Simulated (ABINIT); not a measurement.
# Beyond one shot: Ca3BiN (Pm-3m)

Aim: iterate the self-energy on Ca3BiN (Pm-3m) and follow the gap from cycle to cycle.

Program: ABINIT 10.8.3. Level of theory: LDA and many-body steps on it, plane waves. Results are calculated unless marked as measured.

### 1. The structure

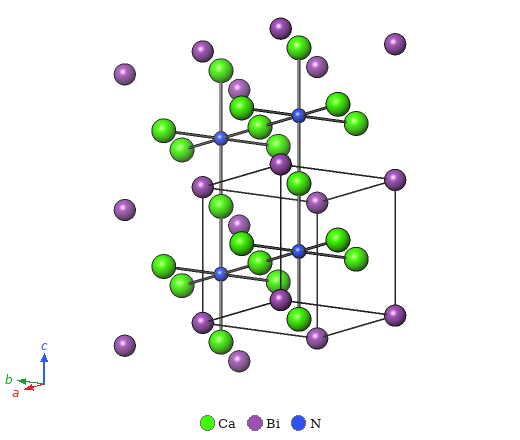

The cell as given, from a free direction (calcium green, bismuth purple, nitrogen blue). 2×1×2 cells are drawn. Some periodic images of atoms are drawn too.

Coordinates:

```cif
data_structure
_symmetry_space_group_name_H-M 'Pm-3m'
_symmetry_Int_Tables_number 221
_cell_length_a 4.8884
_cell_length_b 4.8884
_cell_length_c 4.8884
_cell_angle_alpha 90.000
_cell_angle_beta 90.000
_cell_angle_gamma 90.000
_cell_volume 116.82
loop_
_atom_site_label
_atom_site_type_symbol
_atom_site_symmetry_multiplicity
_atom_site_Wyckoff_symbol
_atom_site_fract_x
_atom_site_fract_y
_atom_site_fract_z
_atom_site_occupancy
Ca1 Ca 3 c 0.00000 0.50000 0.50000 1
Bi1 Bi 1 a 0.00000 0.00000 0.00000 1
N1 N 1 b 0.50000 0.50000 0.50000 1
```

The cell and positions come from the Crystallography Open Database and are kept as given unless a step says otherwise. Spin-orbit coupling is left out unless a step names it.

### 2. Empty states on the mesh, 2×2×2 mesh, 116 bands

This step: ABINIT 10.8.3; DFT, LDA, plane waves, norm-conserving pseudopotentials.

The sums over transitions need many empty states on a uniform mesh; this step solves for them.

File run.abi:

```
acell 3*1.0 Angstrom
rprim 
  4.888400000000 0.000000000000 0.000000000000
  0.000000000000 4.888400000000 0.000000000000
  0.000000000000 0.000000000000 4.888400000000
ntypat 3
znucl 20 83 7
natom 5
typat 1 1 1 2 3
xred 
  0.000000000000 0.500000000000 0.500000000000
  0.500000000000 0.000000000000 0.500000000000
  0.500000000000 0.500000000000 0.000000000000
  0.000000000000 0.000000000000 0.000000000000
  0.500000000000 0.500000000000 0.500000000000
pp_dirpath "pseudos"
pseudos "Ca.upf, Bi.upf, N.upf"
ecut 36
ngkpt 2 2 2
nshiftk 1
shiftk 0 0 0
kptopt 1
chksymbreak 0
iscf -2
irdden 1
istwfk *1
nband 116
nbdbuf 10
tolwfr 1e-09
nstep 60
prtvol 0
indata_prefix "in"
outdata_prefix "out"
tmpdata_prefix "tmp"
```

The run is started by

```sh
> OMP_NUM_THREADS=1 mpirun -n 4 abinit run.abi > log
```

Numbers of over 12 decimals in the logs are rounded to 6 here.

What it wrote:

```text
.Version 10.8.3 of ABINIT. v10.8.2 released Aug 2026.

 Symmetries : space group Pm -3 m (#221); Bravais cP (primitive cubic)
[... echo of the input left out ...]
== DATASET  1 ==================================================================
-   mpi_nproc: 4, omp_nthreads: 1 (-1 if OMP is not activated)

--- !DatasetInfo
iteration_state: {dtset: 1, }
dimensions: {natom: 5, nkpt: 4, mband: 116, nsppol: 1, nspinor: 1, nspden: 1, mpw: 8217, }
cutoff_energies: {ecut:  36.0, pawecutdg:  -1.0, }
[...]
1.31632    1.31632    1.37866    1.37866    1.37866    1.38073    1.39725    1.39725
   1.39725    1.40482    1.40482    1.44275    1.48767    1.48767    1.48767    1.56460
   1.56461    1.56463    1.60894    1.61289
 prteigrs : prtvol=0 or 1, do not print more k-points.

== END DATASET(S) ==============================================================
================================================================================

 -outvars: echo values of variables after computation  --------
            nband         116
             nkpt           4
          spgroup         221
 [... the other variables as echoed above ...]

 Calculation completed.
```

Elapsed: 30 s, on 4 MPI ranks of Arm Neoverse V2, shared host; peak memory 0.39 GiB.

Numbers from this step:

| Property | Result |
| --- | --- |
| gap | 0.3380 eV |
| k of the valence top | 0, 0, 0 |
| k of the conduction bottom | 0, 0, 0 |
| least direct gap | 0.3380 eV |
| k points computed | 4 |
| lowest point of the top converged band, above the valence top | 31.21 eV |

On this mesh the gap is 0.338 eV.

The density comes from a self-consistent run that is not shown.

### 3. Screening, 2×2×2 mesh, 106 bands, screening to 106.1 eV

The RPA dielectric matrix is built and inverted for each q.

This step: RPA screening on LDA, plane waves, norm-conserving pseudopotentials.

Changes to run.abi since step 2:

```diff
@@ -23,10 +23,11 @@
 chksymbreak 0
-iscf -2
-irdden 1
 istwfk *1
-nband 116
-nbdbuf 10
-tolwfr 1e-09
-nstep 60
-prtvol 0
+occopt 1
+irdwfk 1
+optdriver 3
+nband 106
+ecuteps 3.9
+inclvkb 2
+awtr 1
+symchi 1
 indata_prefix "in"
```

What it wrote:

```text
.Version 10.8.3 of ABINIT. v10.8.2 released Aug 2026.

 Symmetries : space group Pm -3 m (#221); Bravais cP (primitive cubic)
[... echo of the input left out ...]
== DATASET  1 ==================================================================
-   mpi_nproc: 4, omp_nthreads: 1 (-1 if OMP is not activated)

--- !DatasetInfo
iteration_state: {dtset: 1, }
dimensions: {natom: 5, nkpt: 4, mband: 106, nsppol: 1, nspinor: 1, nspden: 1, mpw: 8217, }
cutoff_energies: {ecut:  36.0, pawecutdg:  -1.0, }
electrons: {nelect:   5.80000000E+01, charge:   0.00000000E+00, occopt:   1.00000000E+00, tsmear:   1.00000000E-02, }

 SCREENING: Calculation of the susceptibility and dielectric matrices

 Based on a program developped by R.W. Godby, V. Olevano, G. Onida, and L. Reining.
 Incorporated in ABINIT by V. Olevano, G.-M. Rignanese, and M. Torrent.
.Using double precision arithmetic ; gwpc =  8

[... cell and pseudopotentials left out ...]
--------------------------------------------------------------------------------

 ==== K-mesh for the wavefunctions ====
 Number of points in the irreducible wedge :     4
[... list of points left out ...]
 Together with 48 symmetry operations and time-reversal symmetry
 yields     8 points in the full Brillouin Zone.

 ==== Q-mesh for the screening function ====
 Number of points in the irreducible wedge :     4
[... list of points left out ...]
 Together with 48 symmetry operations and time-reversal symmetry
 yields     8 points in the full Brillouin Zone.

 setmesh: FFT mesh size selected  =    36x   36x   36
          total number of points  =        46656

 vcoul_init : cutoff-mode = AUXILIARY_FUNCTION
 q-points for optical limit:   1
     1)      0.000010    0.000020    0.000030

- screening: taking advantage of time-reversal symmetry
- Maximum band index for partially occupied states nbvw = 29
- Remaining bands to be divided among processors   nbcw = 77
- Number of bands treated by each node ~19

 Number of electrons calculated from density =   58.0000; Expected =   58.0000
 average of density, n =  0.073575
 r_s =    1.4804
 omega_plasma =   26.1650 [eV]

 calculating chi0 at frequencies [eV] :
  1    0.000000E+00    0.000000E+00
  2    0.000000E+00    2.616503E+01

--------------------------------------------------------------------------------
  q-point number  1        q = ( 0.000000, 0.000000, 0.000000) [r.l.u.]
--------------------------------------------------------------------------------
[... chi0 elements left out ...]
 For q-point:  0.000010 0.000020 0.000030
  dielectric constant = 300.7582
  dielectric constant without local fields = 356.0837

  Average fulfillment of the sum rule on Im[epsilon] for q-point    1 :     49.82  [%]
[... wings left out ...]
  q-point number  2        q = ( 0.500000, 0.000000, 0.000000) [r.l.u.]
--------------------------------------------------------------------------------
[... chi0 elements left out ...]
  Average fulfillment of the sum rule on Im[epsilon] for q-point    2 :     57.46  [%]

 [... 2 further q-points ...]
```

Elapsed: 23 s, on 4 MPI ranks; peak memory 1.2 GiB.

This step gave:

```
ε∞ with local fields, on this mesh, along the program's q direction : 300.8
the same without local fields                                       : 356.1
plasma frequency                                                    : 26.16 eV
plane waves in the screening matrix                                 : 257
```

Local fields lower ε∞ by 16 %. The value itself is an artefact of the mesh, where one narrow direct gap carries too much weight.

### 4. G0W0

The self-energy is evaluated for the states that the input lists, and the levels follow from it, in one-shot runs by the linearised quasiparticle equation.

This step: G0W0 on LDA, plane waves, norm-conserving pseudopotentials.

Changes to run.abi since step 3:

```diff
@@ -26,8 +26,15 @@
 irdwfk 1
-optdriver 3
+optdriver 4
 nband 106
+gwcalctyp 0
+ecutsigx 36
+symsigma 1
+nkptgw 1
+kptgw 
+  0.0000000000 0.0000000000 0.0000000000
+bdgw 
+  27 31
 ecuteps 3.9
-inclvkb 2
-awtr 1
-symchi 1
+irdscr 1
+ppmodel 1
 indata_prefix "in"
```

What it wrote:

```text
.Version 10.8.3 of ABINIT. v10.8.2 released Aug 2026.

 Symmetries : space group Pm -3 m (#221); Bravais cP (primitive cubic)
[... echo of the input left out ...]
== DATASET  1 ==================================================================
-   mpi_nproc: 4, omp_nthreads: 1 (-1 if OMP is not activated)

--- !DatasetInfo
iteration_state: {dtset: 1, }
dimensions: {natom: 5, nkpt: 4, mband: 106, nsppol: 1, nspinor: 1, nspden: 1, mpw: 8217, }
cutoff_energies: {ecut:  36.0, pawecutdg:  -1.0, }
electrons: {nelect:   5.80000000E+01, charge:   0.00000000E+00, occopt:   1.00000000E+00, tsmear:   1.00000000E-02, }

 SIGMA: Calculation of the GW corrections

 Based on a program developped by R.W. Godby, V. Olevano, G. Onida, and L. Reining.
 Incorporated in ABINIT by V. Olevano, G.-M. Rignanese, and M. Torrent.
.Using double precision arithmetic ; gwpc =  8

[... cell and pseudopotentials left out ...]
--------------------------------------------------------------------------------

 ==== K-mesh for the wavefunctions ====
 Number of points in the irreducible wedge :     4
[... list of points left out ...]
 Together with 48 symmetry operations and time-reversal symmetry
 yields     8 points in the full Brillouin Zone.

 ==== Q-mesh for screening function ====
 Number of points in the irreducible wedge :     4
[... list of points left out ...]
 Together with 48 symmetry operations and time-reversal symmetry
 yields     8 points in the full Brillouin Zone.

 vcoul_init : cutoff-mode = AUXILIARY_FUNCTION
 q-points for optical limit:   1
     1)      0.000010    0.000020    0.000030
 setmesh: FFT mesh size selected  =    50x   50x   50
          total number of points  =       125000

 Number of electrons calculated from density =   58.0000; Expected =   58.0000
 average of density, n =  0.073575
 r_s =    1.4804
 omega_plasma =   26.1650 [eV]

 === KS Band Gaps ===
  >>>> For spin  1
   Minimum direct gap =   0.3382 [eV], located at k-point      :   0.0000  0.0000  0.0000
   Fundamental gap    =   0.3382 [eV], Top of valence bands at :   0.0000  0.0000  0.0000
                                       Bottom of conduction at :   0.0000  0.0000  0.0000
 SIGMA fundamental parameters:
 PLASMON POLE MODEL  1
 number of plane-waves for SigmaX                 8217
 number of plane-waves for SigmaC and W            257
 number of plane-waves for wavefunctions          8217
 number of bands                                   106
 number of independent spin polarizations            1
 number of spinorial components                      1
 number of k-points in IBZ                           4
 number of q-points in IBZ                           4
 number of symmetry operations                      48
 number of k-points in BZ                            8
 number of q-points in BZ                            8
 number of frequencies for dSigma/dE                 9
 frequency step for dSigma/dE [eV]                0.25
 number of omega for Sigma on real axis              0
 max omega for Sigma on real axis  [eV]           0.00
 zcut for avoiding poles [eV]                     0.10

 EPSILON^-1 parameters (SCR file):
 dimension of the eps^-1 matrix on file            257
 dimension of the eps^-1 matrix used               257
 number of plane-waves for wavefunctions          8217
 number of bands                                   106
 number of q-points in IBZ                           4
 number of frequencies                               2
 number of real frequencies                          1
 number of imag frequencies                          1

 matrix elements of self-energy operator (all in [eV])

 Perturbative Calculation

--- !SelfEnergy_ee
iteration_state: {dtset: 1, }
kpoint     : [   0.000,    0.000,    0.000, ]
spin       : 1
KS_gap     :    0.338
QP_gap     :    0.827
Delta_QP_KS:    0.489
data: !SigmaeeData |
     Band     E0 <VxcDFT>   SigX SigC(E0)      Z dSigC/dE  Sig(E)    E-E0       E
       27   7.017 -13.970 -16.039   2.570   0.779  -0.283 -13.580   0.390   7.408
       28   7.017 -13.970 -16.039   2.570   0.779  -0.283 -13.580   0.390   7.408
       29   7.017 -13.970 -16.039   2.570   0.779  -0.283 -13.580   0.390   7.408
       30   7.356 -10.085  -4.993  -3.998   0.804  -0.244  -9.206   0.879   8.235
       31   7.356 -10.085  -4.993  -3.998   0.804  -0.244  -9.206   0.879   8.235

== END DATASET(S) ==============================================================
================================================================================

 -outvars: echo values of variables after computation  --------
           etotal      0.0000000000E+00
            nband         106
             nkpt           4
          spgroup         221
 [... the other variables as echoed above ...]

 Calculation completed.
```

The job ended after 5.3 s (4 MPI ranks; peak memory 0.79 GiB).

This step gave:

```
G0W0 gap on the points computed              : 0.8270 eV
starting gap on the mesh                     : 0.3380 eV
k of the valence top                         : 0, 0, 0
k of the conduction bottom                   : 0, 0, 0
Z at the valence top                         : 0.779
Z at the conduction bottom                   : 0.804
least direct G0W0 gap on the computed points : 0.8270 eV
```

The gap on the mesh goes from 0.34 eV to 0.83 eV, a correction of +0.49 eV.

### 5. evGW0, cycle 1

This step: evGW0 on LDA, plane waves, norm-conserving pseudopotentials.

Changes to run.abi since step 4:

```diff
@@ -28,10 +28,16 @@
 nband 106
-gwcalctyp 0
+gwcalctyp 10
 ecutsigx 36
 symsigma 1
-nkptgw 1
+nkptgw 4
 kptgw 
   0.0000000000 0.0000000000 0.0000000000
+  0.5000000000 0.0000000000 0.0000000000
+  0.5000000000 0.5000000000 0.0000000000
+  0.5000000000 0.5000000000 0.5000000000
 bdgw 
-  27 31
+  24 42
+  24 42
+  24 42
+  24 42
 ecuteps 3.9
```

What it wrote:

```text
.Version 10.8.3 of ABINIT. v10.8.2 released Aug 2026.

 Symmetries : space group Pm -3 m (#221); Bravais cP (primitive cubic)
[... echo of the input left out ...]
== DATASET  1 ==================================================================
-   mpi_nproc: 4, omp_nthreads: 1 (-1 if OMP is not activated)

--- !DatasetInfo
iteration_state: {dtset: 1, }
dimensions: {natom: 5, nkpt: 4, mband: 106, nsppol: 1, nspinor: 1, nspden: 1, mpw: 8217, }
cutoff_energies: {ecut:  36.0, pawecutdg:  -1.0, }
electrons: {nelect:   5.80000000E+01, charge:   0.00000000E+00, occopt:   1.00000000E+00, tsmear:   1.00000000E-02, }

 SIGMA: Calculation of the GW corrections

 Based on a program developped by R.W. Godby, V. Olevano, G. Onida, and L. Reining.
 Incorporated in ABINIT by V. Olevano, G.-M. Rignanese, and M. Torrent.
.Using double precision arithmetic ; gwpc =  8

[... cell and pseudopotentials left out ...]
--------------------------------------------------------------------------------

 ==== K-mesh for the wavefunctions ====
 Number of points in the irreducible wedge :     4
[... list of points left out ...]
 Together with 48 symmetry operations and time-reversal symmetry
 yields     8 points in the full Brillouin Zone.

 ==== Q-mesh for screening function ====
 Number of points in the irreducible wedge :     4
[... list of points left out ...]
 Together with 48 symmetry operations and time-reversal symmetry
 yields     8 points in the full Brillouin Zone.

 vcoul_init : cutoff-mode = AUXILIARY_FUNCTION
 q-points for optical limit:   1
     1)      0.000010    0.000020    0.000030
 setmesh: FFT mesh size selected  =    50x   50x   50
          total number of points  =       125000

 Number of electrons calculated from density =   58.0000; Expected =   58.0000
[...]
--- !SelfEnergy_ee
iteration_state: {dtset: 1, }
kpoint     : [   0.500,    0.500,    0.000, ]
spin       : 1
KS_gap     :    3.438
QP_gap     :    3.851
Delta_QP_KS:    0.414
data: !SigmaeeData |
     Band     E_DFT   <VxcDFT>   E(N-1)  <Hhartree>   SigX  SigC[E(N-1)]    Z     dSigC/dE  Sig[E(N)]  DeltaE  E(N)_pert E(N)_diago
[...]
--- !SelfEnergy_ee
iteration_state: {dtset: 1, }
kpoint     : [   0.500,    0.500,    0.500, ]
spin       : 1
KS_gap     :    3.978
QP_gap     :    5.220
Delta_QP_KS:    1.242
data: !SigmaeeData |
     Band     E_DFT   <VxcDFT>   E(N-1)  <Hhartree>   SigX  SigC[E(N-1)]    Z     dSigC/dE  Sig[E(N)]  DeltaE  E(N)_pert E(N)_diago
[...]
41    13.086   -16.866    13.086    29.952    -8.279    -5.316     0.763    -0.310   -14.369     2.497    15.583    16.357
       42    13.238   -10.042    13.238    23.279    -4.595    -4.754     0.784    -0.276    -9.499     0.543    13.780    16.357

 New Fermi energy :        2.933915E-01 Ha ,    7.983590E+00 eV

 === QP Band Gaps ===
  >>>> For spin  1
   Minimum direct gap =   0.9312 [eV], located at k-point      :   0.0000  0.0000  0.0000
   Fundamental gap    =   0.9312 [eV], Top of valence bands at :   0.0000  0.0000  0.0000
                                       Bottom of conduction at :   0.0000  0.0000  0.0000

 writing QP data on file : out_QPS

 Convergence of QP corrections
 >>>>> For spin  1 <<<<<
.  kptgw no:  1; Maximum DeltaE = (   0.000   0.000) for band index: 18
.  kptgw no:  2; Maximum DeltaE = (   1.965   0.000) for band index: 19
.  kptgw no:  3; Maximum DeltaE = (   1.604   0.000) for band index: 19
.  kptgw no:  4; Maximum DeltaE = (   0.552   0.000) for band index: 16

== END DATASET(S) ==============================================================
================================================================================

 -outvars: echo values of variables after computation  --------
           etotal      0.0000000000E+00
            nband         106
             nkpt           4
          spgroup         221
 [... the other variables as echoed above ...]

 Calculation completed.
```

Elapsed: 40 s, on 4 MPI ranks; peak memory 1.6 GiB.

Numbers from this step:

- quasiparticle gap on the mesh: 0.931 eV
- gap of the density functional on the mesh: 0.3380 eV
- k of the valence top: 0, 0, 0
- k of the conduction bottom: 0, 0, 0
- Z at the valence top: 0.779
- Z at the conduction bottom: 0.804
- least direct quasiparticle gap on the computed points: 0.931 eV

Against G0W0 in ABINIT (2×2×2 mesh, 106 bands, screening to 106.1 eV, Godby-Needs plasmon pole), the gap moves by +0.104 eV. This first cycle still uses the starting levels; it takes the full correction, at all points of the mesh, and its linearised value is 0.827 eV.

### 6. evGW0, cycle 2

The corrected levels of the last cycle go back in.

Changes to run.abi since step 5:

```diff
@@ -45,2 +45,3 @@
 ppmodel 1
+irdqps 1
 indata_prefix "in"
```

What it wrote:

```text
.Version 10.8.3 of ABINIT. v10.8.2 released Aug 2026.

 Symmetries : space group Pm -3 m (#221); Bravais cP (primitive cubic)
[... echo of the input left out ...]
== DATASET  1 ==================================================================
-   mpi_nproc: 4, omp_nthreads: 1 (-1 if OMP is not activated)

--- !DatasetInfo
iteration_state: {dtset: 1, }
dimensions: {natom: 5, nkpt: 4, mband: 106, nsppol: 1, nspinor: 1, nspden: 1, mpw: 8217, }
cutoff_energies: {ecut:  36.0, pawecutdg:  -1.0, }
[...]
.  kptgw no:  2; Maximum DeltaE = (  -0.143   0.002) for band index: 19
.  kptgw no:  3; Maximum DeltaE = (  -0.153   0.001) for band index: 19
.  kptgw no:  4; Maximum DeltaE = (  -0.114   0.001) for band index: 17

== END DATASET(S) ==============================================================
================================================================================

 -outvars: echo values of variables after computation  --------
           etotal      0.0000000000E+00
            nband         106
             nkpt           4
          spgroup         221
 [... the other variables as echoed above ...]

 Calculation completed.
```

The job ended after 39 s (4 MPI ranks; peak memory 1.6 GiB).

This step gave:

```yaml
quasiparticle_gap_on_the_mesh: 0.9270 eV
gap_of_the_density_functional_on_the_mesh: 0.3380 eV
k_of_the_valence_top: 0, 0, 0
k_of_the_conduction_bottom: 0, 0, 0
least_direct_quasiparticle_gap_on_the_computed_points: 0.9270 eV
```

Against the cycle before, the gap moves by −0.004 eV.

(Part 1 of 3 ends here.)

[Paths, hosts, dates, memory and timing lines, banners, echoed tables and standing remarks are left out of the program output.]

[Logs are printed without paths, hosts, clocks, repeated set-up lines and the standing remarks that a program may print on its own settings, such as how far it seeks lower states.]

[Runs of the session that timed out or met a known fault of the program may be left out.]

[Hosts, paths, dates, database ids (printed as entryN), source tags and the programs' standing remarks are cut or masked in the printed files.]

[G0W0 gaps are taken among the corrected bands and points alone; a level outside them can change the order at an edge.]

[Where the unnamed code stands beside ABINIT at settings called matched, ABINIT's density can come from a denser mesh and the files from another edition; pairs whose starting gaps differed by over 0.03 eV were left out, so agreement reads better than it is.]
